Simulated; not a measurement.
# WS₂: infrared lines

Tungstenite (WS₂) in the hexagonal space group P6₃/mmc, with a = 3.127 Å and c = 12.161 Å. Zone-centre modes computed with LDA by linear response (a plane-wave cutoff of 420 eV and 9 × 9 × 2 k-points), at the computed lattice constants. Each line is drawn with a width of 12 cm⁻¹, chosen for the plot; the lines are those of transverse modes, and the longitudinal ones of polar modes lie higher.

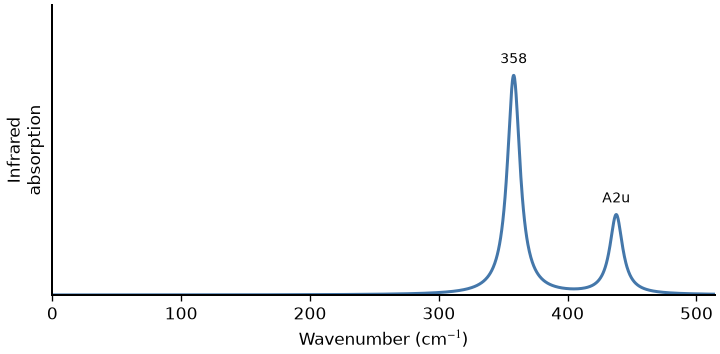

The primitive cell has six atoms, so there are 15 optical modes at the zone centre; they fall on ten frequencies. The strongest infrared line is the one at 358.1 cm⁻¹.

| frequency (cm⁻¹) | modes | infrared (strongest = 100) |
| --- | --- | --- |
| 28.1 | 2 | 0 |
| 43.5 | 1 | 0 |
| 297.4 | 2 | 0 |
| 299.8 | 2 | 0 |
| 358.1 | 2 | 100 |
| 358.1 | 2 | 0 |
| 418.9 | 1 | 0 |
| 422.8 | 1 | 0 |
| 437.7 | 1 | 36 |
| 441.4 | 1 | 0 |

Measured cost: 17 s on 8 threads of AMD EPYC 9R45 (Zen 5), shared host (DFPT phonons, LDA, WS2, 6 atoms, k-mesh 9×9×2, cutoff 420 eV).
